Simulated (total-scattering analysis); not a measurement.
# Aqueous SrBr₂, 2.0 mol/kg: structure factor

933 atoms of aqueous SrBr₂, 2.0 mol/kg at 300 K were simulated by classical molecular dynamics, divalent ions of Li, Roberts, Chakravorty and Merz (J. Chem. Theory Comput. 9, 2733 (2013)); Joung-Cheatham ions (J. Phys. Chem. B 112, 9020 (2008)); SPC/E water (Berendsen, Grigera and Straatsma, J. Phys. Chem. 91, 6269 (1987)). The density is 1.35 g/cm³. All curves are averages over 12.5 ps.

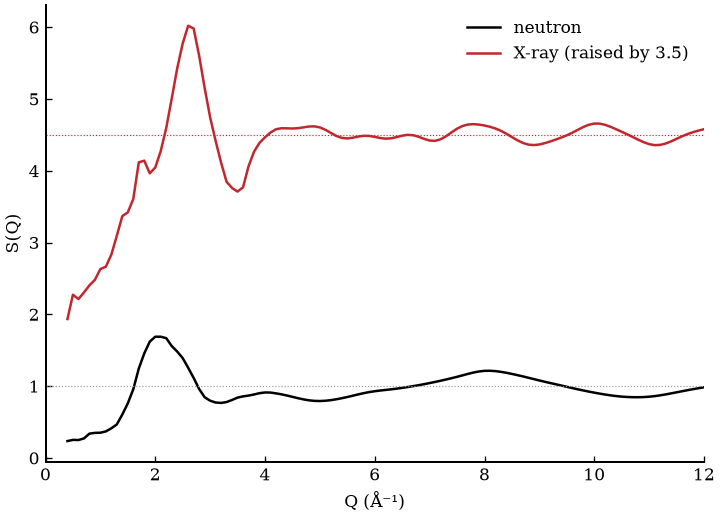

The X-ray curve is highest at Q = 2.64 Å⁻¹ (S ≈ 2.6), the neutron curve at 2.13 Å⁻¹ (S ≈ 1.7). The two differ because they weigh the pairs of atoms differently: O–O counts for 33 % with X-rays (at Q = 0, by the numbers of electrons) and 9 % with neutrons, H–H for 2 % and 45 %. For neutrons all hydrogen is taken as deuterium. A peak at 1.75 Å⁻¹, the first clear one of the X-ray curve, means a repeat length of 2π/1.75 = 3.59 Å. S(Q) may fall below zero in this (Faber–Ziman) form, because a smooth part from the difference between the atoms, ⟨f²⟩ − ⟨f⟩², is taken off first.

| pair (the largest shares) | share for X-rays at Q = 0 (%) | share for neutrons (%) |
| --- | --- | --- |
| H–H | 2.1 | 44.9 |
| O–H | 16.4 | 39.1 |
| O–O | 32.8 | 8.5 |
| Br–O | 21.1 | 1.5 |
| Sr–O | 11.4 | 0.8 |
| Br–H | 5.3 | 3.4 |

Run time: 70 s on 1 thread of Arm Neoverse V2, shared host (LAMMPS, dynamics of 21800 steps in all, Sr11H600Br22O300, 933 atoms).
